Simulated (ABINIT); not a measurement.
# BN (P6_3mc): G0W0 in ABINIT against the wavefunction cutoff in GW

How does the gap of BN (P6_3mc) converge in the wavefunction cutoff in GW?

Main program and level: ABINIT 10.8.3; PBEsol and many-body steps on it, plane waves.

The database entry behind the starting cell has ideal inner coordinates that were not refined, so it need not match the best structure at ambient conditions.

### Step 1. Starting point

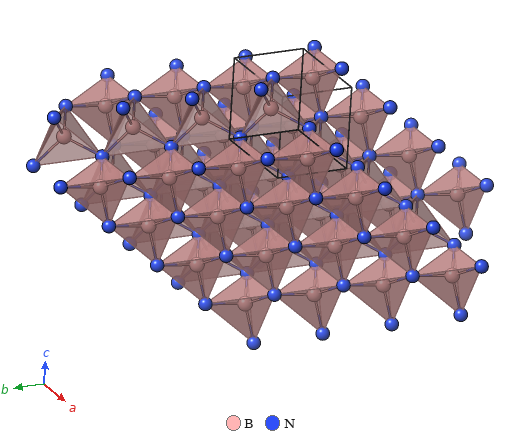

Start, viewed from a free direction; boron pink, nitrogen blue. 4×4×1 cells are drawn. Some periodic images of atoms are drawn too.

The cell and positions come from the Crystallography Open Database and are kept as given unless a step says otherwise. This is not the form that BN usually takes at ambient conditions.

### Step 2. Screening, 3×3×2 mesh, 17 bands, screening to 106.1 eV

This step: ABINIT 10.8.3; RPA screening on PBEsol, plane waves, norm-conserving pseudopotentials.

The RPA dielectric matrix is built and inverted for each q.

run.abi

```
acell 3*1.0 Angstrom
rprim 
  2.536000000002 -0.000000000000 0.000000000000
  -1.268000000000 2.196240423999 0.000000000000
  0.000000000000 0.000000000000 4.199000000000
ntypat 2
znucl 5 7
natom 4
typat 1 1 2 2
xred 
  0.666666666667 0.333333333333 0.000000000000
  0.333333333333 0.666666666667 0.500000000000
  0.666666666667 0.333333333333 0.375000000000
  0.333333333333 0.666666666667 0.875000000000
pp_dirpath "pseudos"
pseudos "B.upf, N.upf"
ecut 36
ngkpt 3 3 2
nshiftk 1
shiftk 0 0 0
kptopt 1
chksymbreak 0
istwfk *1
occopt 1
irdwfk 1
optdriver 3
nband 17
ecuteps 3.9
inclvkb 2
awtr 1
symchi 1
ecutwfn 10.8
indata_prefix "in"
outdata_prefix "out"
tmpdata_prefix "tmp"
```

The run is started by

```
$ OMP_NUM_THREADS=1 mpirun -n 4 abinit run.abi > log
```

Output:

```text
.Version 10.8.3 of ABINIT. v10.8.2 released Aug 2026.

 Symmetries : space group P6_3 m c (#186); Bravais hP (primitive hexag.)
[... echo of the input left out ...]
== DATASET  1 ==================================================================
-   mpi_nproc: 4, omp_nthreads: 1 (-1 if OMP is not activated)

--- !DatasetInfo
iteration_state: {dtset: 1, }
dimensions: {natom: 4, nkpt: 6, mband: 17, nsppol: 1, nspinor: 1, nspden: 1, mpw: 276, }
cutoff_energies: {ecut:  10.8, pawecutdg:  -1.0, }
electrons: {nelect:   1.60000000E+01, charge:   0.00000000E+00, occopt:   1.00000000E+00, tsmear:   1.00000000E-02, }

 SCREENING: Calculation of the susceptibility and dielectric matrices

 Based on a program developped by R.W. Godby, V. Olevano, G. Onida, and L. Reining.
 Incorporated in ABINIT by V. Olevano, G.-M. Rignanese, and M. Torrent.
.Using double precision arithmetic ; gwpc =  8

[... cell and pseudopotentials left out ...]
--------------------------------------------------------------------------------

 ==== K-mesh for the wavefunctions ====
 Number of points in the irreducible wedge :     6
[... list of points left out ...]
 Together with 12 symmetry operations and time-reversal symmetry
 yields    18 points in the full Brillouin Zone.

 ==== Q-mesh for the screening function ====
 Number of points in the irreducible wedge :     6
[... list of points left out ...]
 Together with 12 symmetry operations and time-reversal symmetry
 yields    18 points in the full Brillouin Zone.

 setmesh: FFT mesh size selected  =     9x    9x   20
          total number of points  =         1620

 vcoul_init : cutoff-mode = AUXILIARY_FUNCTION
 q-points for optical limit:   1
     1)      0.000010    0.000020    0.000030

- screening: taking advantage of time-reversal symmetry
- Maximum band index for partially occupied states nbvw = 8
- Remaining bands to be divided among processors   nbcw = 9
- Number of bands treated by each node ~2

 Number of electrons calculated from density =   15.9229; Expected =   16.0000
 average of density, n =  0.100891
 r_s =    1.3326
 omega_plasma =   30.6394 [eV]

 calculating chi0 at frequencies [eV] :
  1    0.000000E+00    0.000000E+00
  2    0.000000E+00    3.063944E+01

--------------------------------------------------------------------------------
  q-point number  1        q = ( 0.000000, 0.000000, 0.000000) [r.l.u.]
--------------------------------------------------------------------------------
[... chi0 elements left out ...]
 For q-point:  0.000010 0.000020 0.000030
  dielectric constant =   5.2717
  dielectric constant without local fields =   5.4771

  Average fulfillment of the sum rule on Im[epsilon] for q-point    1 :     24.13  [%]
[... wings left out ...]
  q-point number  2        q = ( 0.333333, 0.000000, 0.000000) [r.l.u.]
--------------------------------------------------------------------------------
[... chi0 elements left out ...]
  Average fulfillment of the sum rule on Im[epsilon] for q-point    2 :     35.75  [%]

 [... 4 further q-points ...]
```

The job ended after 2.6 s (4 MPI ranks of Arm Neoverse N1, shared host; peak memory 0.06 GiB; 10 s of CPU time).

This step gave:

```yaml
eps_infinity_with_local_fields_on_this_mesh_along_the_program_s_q_direction: 5.272
the_same_without_local_fields: 5.477
plasma_frequency: 30.64 eV
plane_waves_in_the_screening_matrix: 55
```

Local fields lower ε∞ by 4 %. On a Γ-centred mesh this coarse the value itself is usually too large, while a short band sum pulls it down.

### Step 3. 10.8 Ha

This step: G0W0 on PBEsol, plane waves, norm-conserving pseudopotentials.

run.abi, as its differences from that of step 2:

```diff
@@ -25,8 +25,17 @@
 irdwfk 1
-optdriver 3
+optdriver 4
 nband 17
+gwcalctyp 0
+ecutsigx 10.8
+symsigma 1
+nkptgw 2
+kptgw 
+  0.0000000000 0.0000000000 0.0000000000
+  0.3333333333 0.3333333333 0.0000000000
+bdgw 
+  7 10
+  7 11
 ecuteps 3.9
-inclvkb 2
-awtr 1
-symchi 1
+irdscr 1
+ppmodel 1
 ecutwfn 10.8
```

Output:

```text
.Version 10.8.3 of ABINIT. v10.8.2 released Aug 2026.

 Symmetries : space group P6_3 m c (#186); Bravais hP (primitive hexag.)
[... echo of the input left out ...]
== DATASET  1 ==================================================================
-   mpi_nproc: 4, omp_nthreads: 1 (-1 if OMP is not activated)

--- !DatasetInfo
iteration_state: {dtset: 1, }
dimensions: {natom: 4, nkpt: 6, mband: 17, nsppol: 1, nspinor: 1, nspden: 1, mpw: 276, }
cutoff_energies: {ecut:  10.8, pawecutdg:  -1.0, }
electrons: {nelect:   1.60000000E+01, charge:   0.00000000E+00, occopt:   1.00000000E+00, tsmear:   1.00000000E-02, }

 SIGMA: Calculation of the GW corrections

 Based on a program developped by R.W. Godby, V. Olevano, G. Onida, and L. Reining.
 Incorporated in ABINIT by V. Olevano, G.-M. Rignanese, and M. Torrent.
.Using double precision arithmetic ; gwpc =  8

[... cell and pseudopotentials left out ...]
--------------------------------------------------------------------------------

 ==== K-mesh for the wavefunctions ====
 Number of points in the irreducible wedge :     6
[... list of points left out ...]
 Together with 12 symmetry operations and time-reversal symmetry
 yields    18 points in the full Brillouin Zone.

 ==== Q-mesh for screening function ====
 Number of points in the irreducible wedge :     6
[... list of points left out ...]
 Together with 12 symmetry operations and time-reversal symmetry
 yields    18 points in the full Brillouin Zone.

 vcoul_init : cutoff-mode = AUXILIARY_FUNCTION
 q-points for optical limit:   1
     1)      0.000010    0.000020    0.000030
 setmesh: FFT mesh size selected  =    15x   15x   24
          total number of points  =         5400

 Number of electrons calculated from density =   15.9229; Expected =   16.0000
 average of density, n =  0.100891
 r_s =    1.3326
 omega_plasma =   30.6394 [eV]

 === KS Band Gaps ===
  >>>> For spin  1
   Minimum direct gap =   8.4459 [eV], located at k-point      :   0.0000  0.0000  0.0000
   Fundamental gap    =   5.0411 [eV], Top of valence bands at :   0.0000  0.0000  0.0000
                                       Bottom of conduction at :   0.3333  0.3333  0.0000
 SIGMA fundamental parameters:
 PLASMON POLE MODEL  1
 number of plane-waves for SigmaX                  263
 number of plane-waves for SigmaC and W             55
 number of plane-waves for wavefunctions           263
 number of bands                                    17
 number of independent spin polarizations            1
 number of spinorial components                      1
 number of k-points in IBZ                           6
 number of q-points in IBZ                           6
 number of symmetry operations                      12
 number of k-points in BZ                           18
 number of q-points in BZ                           18
 number of frequencies for dSigma/dE                 9
 frequency step for dSigma/dE [eV]                0.25
 number of omega for Sigma on real axis              0
 max omega for Sigma on real axis  [eV]           0.00
 zcut for avoiding poles [eV]                     0.10

 EPSILON^-1 parameters (SCR file):
 dimension of the eps^-1 matrix on file             55
 dimension of the eps^-1 matrix used                55
 number of plane-waves for wavefunctions           263
 number of bands                                    17
 number of q-points in IBZ                           6
 number of frequencies                               2
 number of real frequencies                          1
 number of imag frequencies                          1

 matrix elements of self-energy operator (all in [eV])

 Perturbative Calculation

--- !SelfEnergy_ee
iteration_state: {dtset: 1, }
kpoint     : [   0.000,    0.000,    0.000, ]
spin       : 1
KS_gap     :    8.446
QP_gap     :   10.875
Delta_QP_KS:    2.429
data: !SigmaeeData |
     Band     E0 <VxcDFT>   SigX SigC(E0)      Z dSigC/dE  Sig(E)    E-E0       E
        7   8.522 -18.165 -21.665   4.097   0.841  -0.189 -17.664   0.501   9.023
        8   8.522 -18.165 -21.665   4.097   0.841  -0.189 -17.664   0.501   9.023
        9  16.968 -13.536  -6.706  -3.420   0.859  -0.164 -10.606   2.930  19.898
       10  16.968 -13.536  -6.706  -3.420   0.859  -0.164 -10.606   2.930  19.898

--- !SelfEnergy_ee
iteration_state: {dtset: 1, }
kpoint     : [   0.333,    0.333,    0.000, ]
spin       : 1
KS_gap     :   10.530
QP_gap     :   13.009
Delta_QP_KS:    2.479
data: !SigmaeeData |
     Band     E0 <VxcDFT>   SigX SigC(E0)      Z dSigC/dE  Sig(E)    E-E0       E
        7   3.033 -15.958 -20.728   4.563   0.822  -0.217 -16.128  -0.170   2.864
        8   3.033 -15.958 -20.728   4.563   0.822  -0.217 -16.128  -0.170   2.864
        9  13.563 -12.017  -6.319  -3.047   0.871  -0.148  -9.708   2.309  15.873
       10  22.069 -15.498  -7.223  -4.175   0.832  -0.202 -12.088   3.410  25.479
       11  22.069 -15.498  -7.223  -4.175   0.832  -0.202 -12.088   3.410  25.479

== END DATASET(S) ==============================================================
================================================================================

 -outvars: echo values of variables after computation  --------
           etotal      0.0000000000E+00
            nband          17
             nkpt           6
          spgroup         186
 [... the other variables as echoed above ...]

 Calculation completed.
```

It took 2.6 s on 4 MPI ranks; peak memory 0.06 GiB; 10 s of CPU time.

Numbers from this step:

* G0W0 gap on the points computed: 6.85 eV
* starting gap on the mesh: 5.041 eV
* k of the valence top: 0, 0, 0
* k of the conduction bottom: 0.3333, 0.3333, 0
* Z at the valence top: 0.841
* Z at the conduction bottom: 0.871
* least direct G0W0 gap on the computed points: 10.88 eV

### Step 4. Screening, 3×3×2 mesh, 17 bands, screening to 106.1 eV

This step: RPA screening on PBEsol, plane waves, norm-conserving pseudopotentials.

run.abi, as its differences from that of step 3:

```diff
@@ -25,18 +25,9 @@
 irdwfk 1
-optdriver 4
+optdriver 3
 nband 17
-gwcalctyp 0
-ecutsigx 10.8
-symsigma 1
-nkptgw 2
-kptgw 
-  0.0000000000 0.0000000000 0.0000000000
-  0.3333333333 0.3333333333 0.0000000000
-bdgw 
-  7 10
-  7 11
 ecuteps 3.9
-irdscr 1
-ppmodel 1
-ecutwfn 10.8
+inclvkb 2
+awtr 1
+symchi 1
+ecutwfn 18
 indata_prefix "in"
```

Output:

```text
.Version 10.8.3 of ABINIT. v10.8.2 released Aug 2026.

 Symmetries : space group P6_3 m c (#186); Bravais hP (primitive hexag.)
[... echo of the input left out ...]
== DATASET  1 ==================================================================
-   mpi_nproc: 4, omp_nthreads: 1 (-1 if OMP is not activated)

--- !DatasetInfo
iteration_state: {dtset: 1, }
dimensions: {natom: 4, nkpt: 6, mband: 17, nsppol: 1, nspinor: 1, nspden: 1, mpw: 592, }
cutoff_energies: {ecut:  18.0, pawecutdg:  -1.0, }
electrons: {nelect:   1.60000000E+01, charge:   0.00000000E+00, occopt:   1.00000000E+00, tsmear:   1.00000000E-02, }

 SCREENING: Calculation of the susceptibility and dielectric matrices

 Based on a program developped by R.W. Godby, V. Olevano, G. Onida, and L. Reining.
 Incorporated in ABINIT by V. Olevano, G.-M. Rignanese, and M. Torrent.
.Using double precision arithmetic ; gwpc =  8

[... cell and pseudopotentials left out ...]
--------------------------------------------------------------------------------

 ==== K-mesh for the wavefunctions ====
 Number of points in the irreducible wedge :     6
[... list of points left out ...]
 Together with 12 symmetry operations and time-reversal symmetry
 yields    18 points in the full Brillouin Zone.

 ==== Q-mesh for the screening function ====
 Number of points in the irreducible wedge :     6
[... list of points left out ...]
 Together with 12 symmetry operations and time-reversal symmetry
 yields    18 points in the full Brillouin Zone.

 setmesh: FFT mesh size selected  =    12x   12x   24
          total number of points  =         3456

 vcoul_init : cutoff-mode = AUXILIARY_FUNCTION
 q-points for optical limit:   1
     1)      0.000010    0.000020    0.000030

- screening: taking advantage of time-reversal symmetry
- Maximum band index for partially occupied states nbvw = 8
- Remaining bands to be divided among processors   nbcw = 9
- Number of bands treated by each node ~2

 Number of electrons calculated from density =   15.9900; Expected =   16.0000
 average of density, n =  0.101316
 r_s =    1.3307
 omega_plasma =   30.7039 [eV]

 calculating chi0 at frequencies [eV] :
  1    0.000000E+00    0.000000E+00
  2    0.000000E+00    3.070391E+01

--------------------------------------------------------------------------------
  q-point number  1        q = ( 0.000000, 0.000000, 0.000000) [r.l.u.]
--------------------------------------------------------------------------------
[... chi0 elements left out ...]
 For q-point:  0.000010 0.000020 0.000030
  dielectric constant =   5.1410
  dielectric constant without local fields =   5.3423

  Average fulfillment of the sum rule on Im[epsilon] for q-point    1 :     24.44  [%]
[... wings left out ...]
  q-point number  2        q = ( 0.333333, 0.000000, 0.000000) [r.l.u.]
--------------------------------------------------------------------------------
[... chi0 elements left out ...]
  Average fulfillment of the sum rule on Im[epsilon] for q-point    2 :     36.17  [%]

 [... 4 further q-points ...]
```

The job ended after 2.7 s (4 MPI ranks; peak memory 0.06 GiB).

This step gave:

| Item | Value |
| --- | --- |
| ε∞ with local fields, on this mesh, along the program's q direction | 5.141 |
| the same without local fields | 5.342 |
| plasma frequency | 30.70 eV |
| plane waves in the screening matrix | 55 |

### Step 5. 18 Ha

The self-energy is evaluated for the states that the input lists, and the levels follow from it, in one-shot runs by the linearised quasiparticle equation.

This step: G0W0 on PBEsol, plane waves, norm-conserving pseudopotentials.

run.abi, as its differences from that of step 4:

```diff
@@ -25,8 +25,17 @@
 irdwfk 1
-optdriver 3
+optdriver 4
 nband 17
+gwcalctyp 0
+ecutsigx 18
+symsigma 1
+nkptgw 2
+kptgw 
+  0.0000000000 0.0000000000 0.0000000000
+  0.3333333333 0.3333333333 0.0000000000
+bdgw 
+  7 10
+  7 11
 ecuteps 3.9
-inclvkb 2
-awtr 1
-symchi 1
+irdscr 1
+ppmodel 1
 ecutwfn 18
```

Output:

```text
.Version 10.8.3 of ABINIT. v10.8.2 released Aug 2026.

 Symmetries : space group P6_3 m c (#186); Bravais hP (primitive hexag.)
[... echo of the input left out ...]
== DATASET  1 ==================================================================
-   mpi_nproc: 4, omp_nthreads: 1 (-1 if OMP is not activated)

--- !DatasetInfo
iteration_state: {dtset: 1, }
dimensions: {natom: 4, nkpt: 6, mband: 17, nsppol: 1, nspinor: 1, nspden: 1, mpw: 592, }
cutoff_energies: {ecut:  18.0, pawecutdg:  -1.0, }
electrons: {nelect:   1.60000000E+01, charge:   0.00000000E+00, occopt:   1.00000000E+00, tsmear:   1.00000000E-02, }

 SIGMA: Calculation of the GW corrections

 Based on a program developped by R.W. Godby, V. Olevano, G. Onida, and L. Reining.
 Incorporated in ABINIT by V. Olevano, G.-M. Rignanese, and M. Torrent.
.Using double precision arithmetic ; gwpc =  8

[... cell and pseudopotentials left out ...]
--------------------------------------------------------------------------------

 ==== K-mesh for the wavefunctions ====
 Number of points in the irreducible wedge :     6
[... list of points left out ...]
 Together with 12 symmetry operations and time-reversal symmetry
 yields    18 points in the full Brillouin Zone.

 ==== Q-mesh for screening function ====
 Number of points in the irreducible wedge :     6
[... list of points left out ...]
 Together with 12 symmetry operations and time-reversal symmetry
 yields    18 points in the full Brillouin Zone.

 vcoul_init : cutoff-mode = AUXILIARY_FUNCTION
 q-points for optical limit:   1
     1)      0.000010    0.000020    0.000030
 setmesh: FFT mesh size selected  =    15x   15x   32
          total number of points  =         7200

 Number of electrons calculated from density =   15.9900; Expected =   16.0000
[...]
number of omega for Sigma on real axis              0
 max omega for Sigma on real axis  [eV]           0.00
 zcut for avoiding poles [eV]                     0.10

 EPSILON^-1 parameters (SCR file):
 dimension of the eps^-1 matrix on file             55
 dimension of the eps^-1 matrix used                55
 number of plane-waves for wavefunctions           573
 number of bands                                    17
 number of q-points in IBZ                           6
 number of frequencies                               2
 number of real frequencies                          1
 number of imag frequencies                          1

 matrix elements of self-energy operator (all in [eV])

 Perturbative Calculation

--- !SelfEnergy_ee
iteration_state: {dtset: 1, }
kpoint     : [   0.000,    0.000,    0.000, ]
spin       : 1
KS_gap     :    8.446
QP_gap     :   10.936
Delta_QP_KS:    2.490
data: !SigmaeeData |
     Band     E0 <VxcDFT>   SigX SigC(E0)      Z dSigC/dE  Sig(E)    E-E0       E
        7   8.522 -18.508 -22.144   4.148   0.837  -0.195 -18.079   0.428   8.951
        8   8.522 -18.508 -22.144   4.148   0.837  -0.195 -18.079   0.428   8.951
        9  16.968 -13.575  -6.738  -3.436   0.858  -0.165 -10.656   2.919  19.887
[...]
--- !SelfEnergy_ee
iteration_state: {dtset: 1, }
kpoint     : [   0.333,    0.333,    0.000, ]
spin       : 1
KS_gap     :   10.530
QP_gap     :   13.044
Delta_QP_KS:    2.514
data: !SigmaeeData |
     Band     E0 <VxcDFT>   SigX SigC(E0)      Z dSigC/dE  Sig(E)    E-E0       E
[...]
10  22.069 -15.727  -7.482  -4.220   0.829  -0.206 -12.390   3.337  25.406
       11  22.069 -15.727  -7.482  -4.220   0.829  -0.206 -12.390   3.337  25.406

== END DATASET(S) ==============================================================
================================================================================

 -outvars: echo values of variables after computation  --------
           etotal      0.0000000000E+00
            nband          17
             nkpt           6
          spgroup         186
 [... the other variables as echoed above ...]

 Calculation completed.
```

Wall time 2.6 s (4 MPI ranks); peak memory 0.07 GiB.

Numbers from this step:

| Quantity | Value |
| --- | --- |
| G0W0 gap on the points computed | 6.903 eV |
| starting gap on the mesh | 5.041 eV |
| k of the valence top | 0, 0, 0 |
| k of the conduction bottom | 0.3333, 0.3333, 0 |
| Z at the valence top | 0.837 |
| Z at the conduction bottom | 0.87 |
| least direct G0W0 gap on the computed points | 10.94 eV |

The gap on the mesh goes from 5.04 eV to 6.90 eV, a correction of +1.86 eV.

(Continued in part 2 of 2.)

[Paths, hosts, dates, memory and timing lines, banners, echoed tables and standing remarks are left out of the program output.]

[Logs are printed without paths, hosts, clocks, repeated set-up lines and the standing remarks that a program may print on its own settings, such as how far it seeks lower states.]

[Runs of the session that timed out or met a known fault of the program may be left out.]

[Hosts, paths, dates, database ids (printed as entryN), source tags and the programs' standing remarks are cut or masked in the printed files.]

[G0W0 gaps are taken among the corrected bands and points alone; a level outside them can change the order at an edge.]

[Where the unnamed code stands beside ABINIT at settings called matched, ABINIT's density can come from a denser mesh and the files from another edition; pairs whose starting gaps differed by over 0.03 eV were left out, so agreement reads better than it is.]
